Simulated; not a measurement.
# Be: bands on a fine mesh, and optics

Aim: levels on a fine mesh, and what follows from them: optical spectra of independent particles, band edges or the Fermi surface. Runs: cell and atoms relaxed (PAW); reference run (PAW and LAPW).

Program: an electronic-structure code. Level of theory: DFT PBEsol, frozen-core PAW and all-electron LAPW, scalar-relativistic unless said. These are calculated values, not measurements.

## (1) Starting point

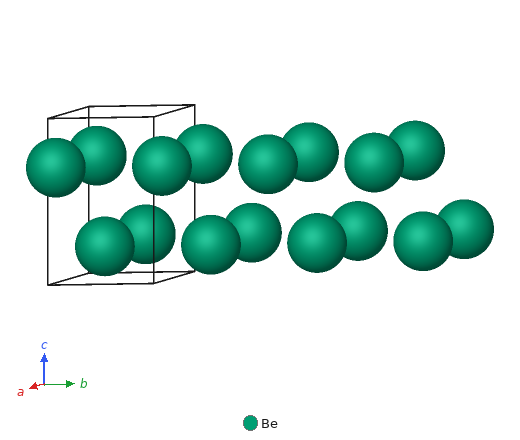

The starting structure, seen slightly off an axis (beryllium teal). 2×4×1 cells are drawn.

Coordinates:

```
CELL_PARAMETERS angstrom
2.28530 0.00000 0.00000
-1.14265 1.97913 0.00000
0.00000 0.00000 3.58420
ATOMIC_POSITIONS crystal
Be 0.33333 0.66667 0.25000
Be 0.66667 0.33333 0.75000
```

Cartesian axes are those of the input's lattice vectors. The structure goes back to a database entry.

## (2) Cell and atoms relaxed, PAW

Contents of input.yaml:

```yaml
crystal:
  lattice:
    - [2.28530000001, 0.0, 0.0]
    - [-1.14265000001, 1.97912785528, 0.0]
    - [0.0, 0.0, 3.5842]
  atoms:
    - { symbol: Be, position: [0.333333333333, 0.666666666667, 0.25] }
    - { symbol: Be, position: [0.666666666667, 0.333333333333, 0.75] }
kpoints:
  mp_grid: { grid: [18, 18, 10] }
scf:
  occupations: { method: fermi_dirac, width: 0.08 }
hamiltonian:
  xc: pbesol
  pseudopotentials: { kind: paw }
relax:
  f_tol: 0.002
  max_steps: 80
  cell: {}
output:
  forces: true
  stress: true
  write_density: true
  write_potential: true
  elf: true
  volumetric_format: npy
```

The run is started by

```console
dft run input.yaml --threads 1 --pin off --max-ram 3072MiB --backend cpu --events-out ev --progress --plain --runs-dir out
```

The log of the run:

```text
Engine: dft
Pseudopotentials: kind: paw
Pseudopotential: Be, paw, valence charge 2, recommended cutoff 420 eV (normal), Be.paw
Functional definition: PBEsol
  exchange = pbesol_x
  correlation = pbesol_c
Crystal: 2 atoms, lattice volume = 16.211 Å³
Basis set: ecut = 420 eV, 311 PW (Γ), exchange–correlation on 32×32×48 points (8 copies of the dense FFT grid, shifted against one another)
Bands: 6, of which v1, the nominal top of the filled ones, is band 2 counted from 1 (1 counted from 0)
Symmetry: 24 space group operations
Space group: P63/mmc (ITA 194), of the structure as read, at distance tolerance 2.5e-5 Å
k-points: 222 of 3240
Non-local potential: Be, projectors of the file, l = 0: 2, l = 1: 2, l = 2: 1
PAW form: soft (Blöchl's): semilocal exchange-correlation on the pseudo side does not see the compensation charge
PAW frozen core: Be, regenerated for the run's functional, and the local potential with it (the file was generated under x = pbe(κ = 0.804, μ = 0.2195149727645171), c = pbe(β = 0.06672455060314922))
PAW one-centre angular grid: Be, 110 points (default); XC on 64 Gauss nodes
Initial density: superposition of atomic densities (neutral atoms: chi_scale 0, normalization atom), corrected by the library's trained network
Initial wavefunctions: pseudopotential atomic-orbital guess
Functional: x = pbesol(κ = 0.804, μ = 0.12345679012345678), c = pbesol(β = 0.046)
SCF iter   1: F=—  HF=-180.691480 eV  |F-HF|=—  |Δ(HF+E_count)|=         —  Δρ=1.41e-3  dr2=2.40e-4  ethr=1.77e-3  ⟨swp⟩=5.4  Hψ=11855  notcnv=0
preconditioner: auto → none  [metal: Δε(μ)=0.093 eV  Ē_g=12.660 eV  σ=0.080 eV  W_gap=0.28  n_scr=2 (ndim 8)  ℏωp=18.4 eV  f_vac=0.000  D(μ)=0.22/eV (n_scr^D=0)  sad-step TF]
SCF iter   2: F=—  HF=-180.691422 eV  |F-HF|=—  |Δ(HF+E_count)|=   5.88e-5  Δρ=8.67e-4  dr2=9.21e-5  ethr=6.00e-6  ⟨swp⟩=1.3  Hψ=3187  notcnv=0
SCF iter   3: F=—  HF=-180.691436 eV  |F-HF|=—  |Δ(HF+E_count)|=   1.43e-5  Δρ=2.46e-5  dr2=4.11e-8  ethr=2.30e-6  ⟨swp⟩=1.0  Hψ=1335  notcnv=0
iter 4 did not close the SCF: its close was put off for the readings that it lacked (scf_convergence_deferred on its scf_iter line)
SCF iter   4: F=-180.691435 eV  HF=-180.691435 eV  |F-HF|=1.28e-9  |Δ(HF+E_count)|=   4.43e-7  Δρ=5.14e-6  dr2=3.55e-9  ethr=1.03e-9  ⟨swp⟩=2.1  Hψ=1777  notcnv=0
iter 5 did not close the SCF: its close was put off for the readings that it lacked (scf_convergence_deferred on its scf_iter line)
SCF iter   5: F=-180.691435 eV  HF=-180.691435 eV  |F-HF|=1.59e-12  |Δ(HF+E_count)|=   1.19e-9  Δρ=2.73e-7  dr2=7.57e-12  ethr=8.87e-11  ⟨swp⟩=1.0  Hψ=1333  notcnv=0
SCF iter   6: F=-180.691435 eV  HF=-180.691435 eV  |F-HF|=0.00e0  |Δ(HF+E_count)|=  3.24e-12  Δρ=3.00e-8  dr2=7.26e-14  ethr=1.00e-12  ⟨swp⟩=3.1  Hψ=4269  notcnv=0
SCF 1 converged in 6 iterations: F = -180.691435 eV  dr2 = 7.26e-14
relax step   1: F+E_penalty+E_count = -180.69143546 eV  Δ(F+E_penalty+E_count) = +0.000e0 eV  max|allowed force component| = 2.591e-16 eV/Å  Δτ_max = 0.0000 Å  P = -3.925 GPa  Ω = 16.211 Å³  (6 SCF iters, accepted)
Crystal: 2 atoms, lattice volume = 15.893 Å³
Initial density: handed on by an earlier stage of this run
Initial wavefunctions: those handed on with the density
iter 1 solved again at ethr=6.05e-7 eV; its pass at ethr=3.10e-3 eV (dr2=2.42e-5 eV) is discarded
SCF iter   1: F=—  HF=-180.697600 eV  |F-HF|=—  |Δ(HF+E_count)|=         —  Δρ=5.73e-4  dr2=2.42e-5  ethr=6.05e-7  ⟨swp⟩=2.3  Hψ=13486  notcnv=0
preconditioner: auto → none  [metal: Δε(μ)=0.154 eV  Ē_g=12.853 eV  σ=0.080 eV  W_gap=0.43  n_scr=2 (ndim 8)  ℏωp=18.6 eV  f_vac=0.000  D(μ)=0.19/eV (n_scr^D=0)]
SCF iter   2: F=—  HF=-180.697650 eV  |F-HF|=—  |Δ(HF+E_count)|=   5.05e-5  Δρ=2.81e-4  dr2=5.58e-6  ethr=6.05e-7  ⟨swp⟩=1.0  Hψ=1332  notcnv=0
SCF iter   3: F=-180.697650 eV  HF=-180.697650 eV  |F-HF|=5.50e-10  |Δ(HF+E_count)|=   2.86e-7  Δρ=3.85e-6  dr2=5.80e-10  ethr=5.00e-9  ⟨swp⟩=5.3  Hψ=5262  notcnv=0
SCF 2 converged in 3 iterations: F = -180.697650 eV  dr2 = 5.80e-10
relax step   2: F+E_penalty+E_count = -180.69765010 eV  Δ(F+E_penalty+E_count) = -6.215e-3 eV  max|allowed force component| = 1.110e-16 eV/Å  Δτ_max = 0.0000 Å  P = -1.725 GPa  Ω = 15.893 Å³  energy of the carried Pulay correction = +5.182e-5 eV  (3 SCF iters, dr2 threshold 2.00e-7 eV, accepted)
Crystal: 2 atoms, lattice volume = 15.648 Å³
iter 1 solved again at ethr=3.26e-7 eV; its pass at ethr=3.10e-3 eV (dr2=1.31e-5 eV) is discarded
SCF iter   1: F=—  HF=-180.698855 eV  |F-HF|=—  |Δ(HF+E_count)|=         —  Δρ=4.09e-4  dr2=1.30e-5  ethr=3.26e-7  ⟨swp⟩=2.2  Hψ=12722  notcnv=0
preconditioner: auto → none  [metal: Δε(μ)=0.152 eV  Ē_g=12.996 eV  σ=0.080 eV  W_gap=0.43  n_scr=2 (ndim 8)  ℏωp=18.8 eV  f_vac=0.000  D(μ)=0.19/eV (n_scr^D=0)]
SCF iter   2: F=—  HF=-180.698896 eV  |F-HF|=—  |Δ(HF+E_count)|=   4.11e-5  Δρ=1.97e-4  dr2=2.80e-6  ethr=3.25e-7  ⟨swp⟩=1.0  Hψ=1332  notcnv=0
SCF iter   3: F=-180.698896 eV  HF=-180.698896 eV  |F-HF|=3.53e-10  |Δ(HF+E_count)|=   5.42e-7  Δρ=4.52e-6  dr2=1.09e-9  ethr=5.00e-9  ⟨swp⟩=5.2  Hψ=5207  notcnv=0
SCF 3 converged in 3 iterations: F = -180.698896 eV  dr2 = 1.09e-9
relax step   3: F+E_penalty+E_count = -180.69889553 eV  Δ(F+E_penalty+E_count) = -1.245e-3 eV  max|allowed force component| = 2.961e-16 eV/Å  Δτ_max = 0.0000 Å  P = +0.166 GPa  Ω = 15.648 Å³  energy of the carried Pulay correction = +9.184e-5 eV  (3 SCF iters, dr2 threshold 2.00e-7 eV, accepted)
Crystal: 2 atoms, lattice volume = 15.668 Å³
iter 1 solved again at ethr=3.14e-8 eV; its pass at ethr=3.10e-3 eV (dr2=1.25e-6 eV) is discarded
SCF iter   1: F=—  HF=-180.698867 eV  |F-HF|=—  |Δ(HF+E_count)|=         —  Δρ=1.04e-4  dr2=1.25e-6  ethr=3.14e-8  ⟨swp⟩=2.3  Hψ=12830  notcnv=0
preconditioner: auto → none  [metal: Δε(μ)=0.154 eV  Ē_g=12.987 eV  σ=0.080 eV  W_gap=0.43  n_scr=2 (ndim 8)  ℏωp=18.8 eV  f_vac=0.000  D(μ)=0.18/eV (n_scr^D=0)]
SCF iter   2: F=—  HF=-180.698912 eV  |F-HF|=—  |Δ(HF+E_count)|=   4.49e-5  Δρ=4.75e-5  dr2=2.54e-7  ethr=3.12e-8  ⟨swp⟩=1.0  Hψ=1332  notcnv=0
SCF iter   3: F=-180.698912 eV  HF=-180.698912 eV  |F-HF|=3.66e-11  |Δ(HF+E_count)|=   5.45e-8  Δρ=1.64e-6  dr2=1.78e-10  ethr=5.00e-9  ⟨swp⟩=5.9  Hψ=4128  notcnv=0
SCF 4 converged in 3 iterations: F = -180.698912 eV  dr2 = 1.78e-10
relax step   4: F+E_penalty+E_count = -180.69891168 eV  Δ(F+E_penalty+E_count) = -1.615e-5 eV  max|allowed force component| = 1.480e-16 eV/Å  Δτ_max = 0.0000 Å  P = -0.002 GPa  Ω = 15.668 Å³  energy of the carried Pulay correction = +8.875e-5 eV  (3 SCF iters, dr2 threshold 2.00e-7 eV, accepted)
iter 1 solved again at ethr=1.19e-9 eV; its pass at ethr=3.10e-3 eV (dr2=4.77e-8 eV) is discarded
SCF iter   1: F=—  HF=-180.698868 eV  |F-HF|=—  |Δ(HF+E_count)|=         —  Δρ=2.04e-5  dr2=4.72e-8  ethr=1.19e-9  ⟨swp⟩=2.6  Hψ=12878  notcnv=0
preconditioner: auto → none  [metal: Δε(μ)=0.154 eV  Ē_g=12.986 eV  σ=0.080 eV  W_gap=0.43  n_scr=2 (ndim 8)  ℏωp=18.8 eV  f_vac=0.000  D(μ)=0.18/eV (n_scr^D=0)]
SCF iter   2: F=-180.698913 eV  HF=-180.698913 eV  |F-HF|=2.10e-9  |Δ(HF+E_count)|=   4.49e-5  Δρ=1.02e-5  dr2=1.15e-8  ethr=3.72e-10  ⟨swp⟩=4.0  Hψ=5149  notcnv=0
SCF 5 converged in 2 iterations: F = -180.698913 eV  dr2 = 1.15e-8
relax step   5: F+E_penalty+E_count = -180.69891278 eV  Δ(F+E_penalty+E_count) = -1.093e-6 eV  max|allowed force component| = 1.295e-16 eV/Å  Δτ_max = 0.0000 Å  P = +0.000 GPa  Ω = 15.668 Å³  energy of the carried Pulay correction = +8.870e-5 eV  (2 SCF iters, dr2 threshold 1.49e-8 eV, accepted)
Initial wavefunctions: pseudopotential atomic-orbital guess (no wavefunctions were taken with the density)
iter 1 solved again at ethr=1.88e-9 eV; its pass at ethr=3.10e-3 eV (dr2=7.53e-8 eV) is discarded
SCF iter   1: F=—  HF=-180.698792 eV  |F-HF|=—  |Δ(HF+E_count)|=         —  Δρ=2.08e-5  dr2=1.53e-8  ethr=1.88e-9  ⟨swp⟩=3.1  Hψ=15843  notcnv=0
SCF iter   2: F=—  HF=-180.698837 eV  |F-HF|=—  |Δ(HF+E_count)|=   4.50e-5  Δρ=1.08e-5  dr2=4.22e-9  ethr=3.82e-10  ⟨swp⟩=2.0  Hψ=1782  notcnv=0
SCF iter   3: F=—  HF=-180.698837 eV  |F-HF|=—  |Δ(HF+E_count)|=   3.22e-9  Δρ=9.05e-7  dr2=5.43e-11  ethr=1.05e-10  ⟨swp⟩=1.0  Hψ=1332  notcnv=0
SCF iter   4: F=-180.698837 eV  HF=-180.698837 eV  |F-HF|=2.27e-12  |Δ(HF+E_count)|=  1.08e-11  Δρ=2.76e-7  dr2=3.63e-12  ethr=1.00e-12  ⟨swp⟩=4.0  Hψ=3392  notcnv=0
SCF 6 converged in 4 iterations: F = -180.698837 eV  dr2 = 3.63e-12
relax step   6: F+E_penalty+E_count = -180.69883723 eV  Δ(F+E_penalty+E_count) = +7.555e-5 eV  max|allowed force component| = 1.110e-16 eV/Å  Δτ_max = 0.0000 Å  P = -0.008 GPa  Ω = 15.668 Å³  stress off target by 8.95e-3 GPa  SCF on the basis re-selected at this cell (its energy is not comparable with the rows above)  (4 SCF iters)
basis re-selected at this cell: Δ(F+E_penalty+E_count) = +7.555e-5 eV, ΔP = -0.008 GPa vs the last step (what re-selecting the basis moved, of the pressure what is left beyond the Pulay correction that the steps carried, after the strain that the cell walked since its last selection, with what the two solves' SCF thresholds leave and, on support functions, any second-order correction that the steps lacked; it is no measure of the basis error at this ecutwfc). This SCF's stress stands 8.95e-3 GPa from its target on what of the cell is left free (relax.cell.stress_tol is 5.00e-2 GPa) and its largest allowed force component is 1.11e-16 eV/Å (relax.f_tol is 2.00e-3 eV/Å): within both
SCF converged after 4 iterations
Free energy (F): -180.698837 eV
Harris-Foulkes:  -180.698837 eV  (|F-HF|=2.27e-12)
Internal energy: -180.694972 eV  (E = F + TS)
E sigma→0 (E₀):  -180.696905 eV
Entropy (-TS):   -0.003865 eV (-1.933 meV/atom)
Fermi energy:    8.334323 eV
--- Per-component energies (eV) ---
  E_band       = 12.427297
  E_kinetic    = 42.402419
  E_local      = 5.700861  (includes V_loc(G=0)·N_el)
  E_nonlocal   = 8.854468
  E_hartree    = 0.081100
  E_xc         = -39.529971
  E_vxc        = -41.952956  (∫ρ·V_xc dr)
  E_paw        = -114.475087  (= ΣΔE_a)
  E_vpaw       = -2.739694  (= ΣTr[D̂ρ^β])
  E_aug_tail   = -0.000001  (compensation charges beyond the density's cutoff)
  E_ewald      = -83.747824
  E_core_change = 0.019063  (= ΣΔE_core)
  E_smearing   = -0.003865  (= −TS)
  E_closure    = 0.000000  (closes the sum)
  Σ components = -180.698837   (vs F -180.698837, Δ=0.00e0)
--- Forces (eV/Å), atoms counted from 1 ---
  atom   1  Be     0.00000000     0.00000000     0.00000000
  atom   2  Be    -0.00000000    -0.00000000    -0.00000000
  max |Σ_I F_I| component: 7.40e-17 eV/Å
--- Stress (GPa, compression-positive) ---
       -0.007734       0.000000      -0.000000
        0.000000      -0.007734      -0.000000
        0.000000       0.000000      -0.008950
  P = ⅓ Tr σ = -0.0081 GPa (-0.081 kbar)
--- Band table (eV; the first three rows and the last of 222) ---
  k-point 0: bands = ["-3.1939", "3.6673", "9.2776", "24.3733", "24.3733", "27.2198"]
  k-point 1: bands = ["-3.1077", "3.1716", "9.9758", "24.4522", "24.4522", "27.1918"]
  k-point 2: bands = ["-2.8489", "2.1139", "11.6376", "24.6832", "24.6832", "26.7026"]
  k-point 221: bands = ["7.0645", "7.0645", "8.5340", "8.5340", "14.5957", "14.5957"]
--- Relaxed structure (5 steps of the walk, 5 accepted, 1 SCFs on fresh bases) ---
  F+E_penalty+E_count = -180.69883723 eV   max|allowed force component| = 1.110e-16 eV/Å   (the final SCF, on the basis selected at the relaxed cell)
  cell:  # Å, volume = 15.6678 Å³
    - [2.253516164592907, 2.8465796646096712e-12, -2.2028061400085986e-33]
    - [-1.1267580822989187, 1.9516022463749088, 1.603376696162493e-33]
    - [-3.636651535779656e-33, 1.8174379135109753e-34, 3.5625072120474277]
  atoms:
    - { symbol: Be, position: [0.3333333333333333, 0.6666666666666667, 0.25] }
    - { symbol: Be, position: [0.6666666666666667, 0.3333333333333333, 0.7500000000000001] }
```

Run time: 8.7 s. Hardware: 1 thread of Arm Neoverse V1, shared host; peak memory 0.3 GiB.

The steps of the relaxation:

```
step  energy from step 1 (eV/cell)  largest force component (eV/Å)  pressure (GPa)  volume (Å³)
   1                        0.0000                          0.0000           -3.92        16.21
   2                       -0.0062                          0.0000           -1.73        15.89
   3                       -0.0075                          0.0000            0.17        15.65
   4                       -0.0075                          0.0000            0.00        15.67
   5                       -0.0075                          0.0000            0.00        15.67
   6                       -0.0074                          0.0000           -0.01        15.67
```

Step 1 is the start. Step 6 repeats the geometry before on a plane-wave basis chosen anew for that cell, so the energy can jump there without any move; the table keeps such jumps.

| input's cell | before | after | change |
| --- | --- | --- | --- |
| a (Å) | 2.285 | 2.254 | -1.4 % |
| b (Å) | 2.285 | 2.254 | -1.4 % |
| c (Å) | 3.584 | 3.563 | -0.6 % |
| volume (Å³/atom) | 8.11 | 7.83 | -3.4 % |

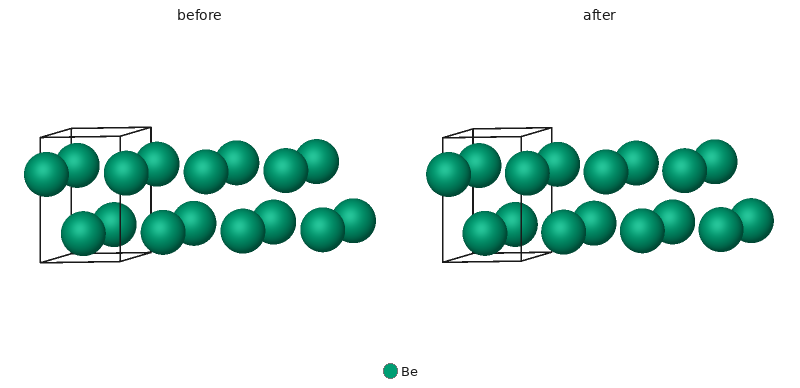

Before and after, at one scale.

(Part 1 of 2 ends here.)
